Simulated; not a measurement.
# Na on the Al site in Al₂O₃: how the atoms around it move

Na on the Al site in Al₂O₃, a crystal with space group R3̄c: charge state −2, in a supercell of 80 atoms. The atoms were relaxed with PBEsol.

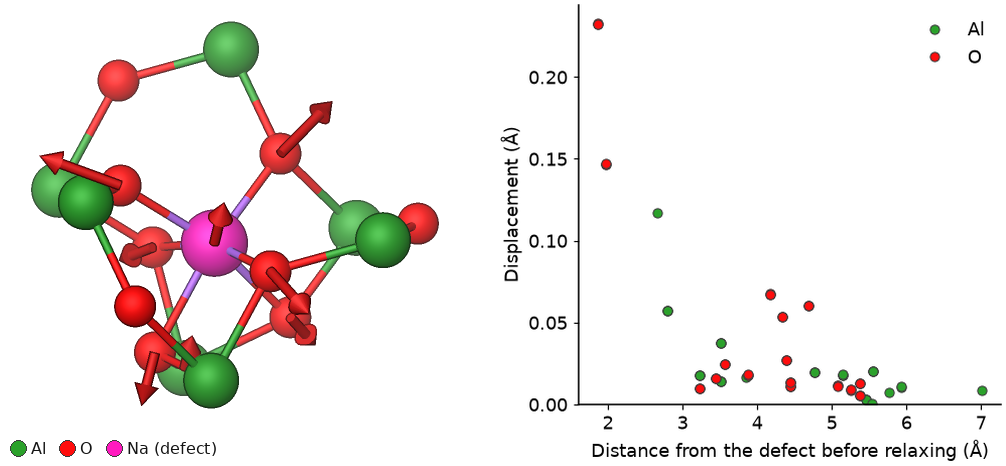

Left: the surroundings of the defect before relaxing, with arrows 6 times as long as the displacements. Right: how far each other atom moves.

The nearest neighbours of the Na atom are six O. Their distance from it grows from 1.92 to 2.12 Å on average. Na itself leaves the site's centre by 0.15 Å. The largest displacement of another atom is 0.23 Å; beyond 4.8 Å, half the shortest distance between a defect and its periodic image, no atom moves by more than 0.03 Å.

Measured cost: 42 s on 4 threads of Arm Neoverse V2, shared host (relaxation of atoms, PBEsol, NaAl31O48, 80 atoms, charge -2, k-mesh 1×1×1, cutoff 420 eV).
